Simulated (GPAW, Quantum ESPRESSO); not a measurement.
# The Nb L₃ edge of NbRu beside the emission into the same level

NbRu in the cubic space group Pm3̄m, with a = 3.184 Å. The nearest neighbours of the Nb atom in question are eight Ru at 2.76 Å and six Nb at 3.18 Å. The Nb L₃ edge was computed with LDA in GPAW, from dipole transitions into the empty bands. The core level stays filled, so the final states are those of the ground state. Each line is drawn as a Gaussian of 1.66 eV full width that widens to 3.5 eV at 25 eV.

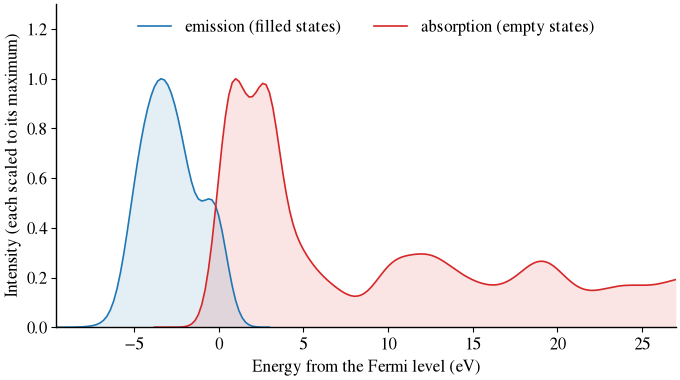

The emission is strongest 3.4 eV below the Fermi level, the absorption 1.0 eV above it. There is no gap on the mesh used, so the filled and empty parts meet. Both parts show the d and s character at the Nb atom: emission that of the filled bands, absorption that of the empty ones. Such bands belong to the neighbours as well. Only the L₃ part is shown: the L₂ edge isn't added. The missing core hole would change the absorption, in the first few eV most of all.

What the underlying runs cost (LDA, NbRu, 2 atoms), all on 4 MPI ranks of Arm Neoverse N1, shared host:

| program | run | k-mesh | cutoff | spectrum's k-mesh | empty bands | wall time |
| --- | --- | --- | --- | --- | --- | --- |
| Quantum ESPRESSO's pw.x | SCF | 8×8×8 | 52 Ry | – | – | 10 s |
| GPAW | core-level spectrum | 11×11×11 | 500 eV | 10×10×10 | 33 | – |

[This study's Quantum ESPRESSO runs used version 7.5.]
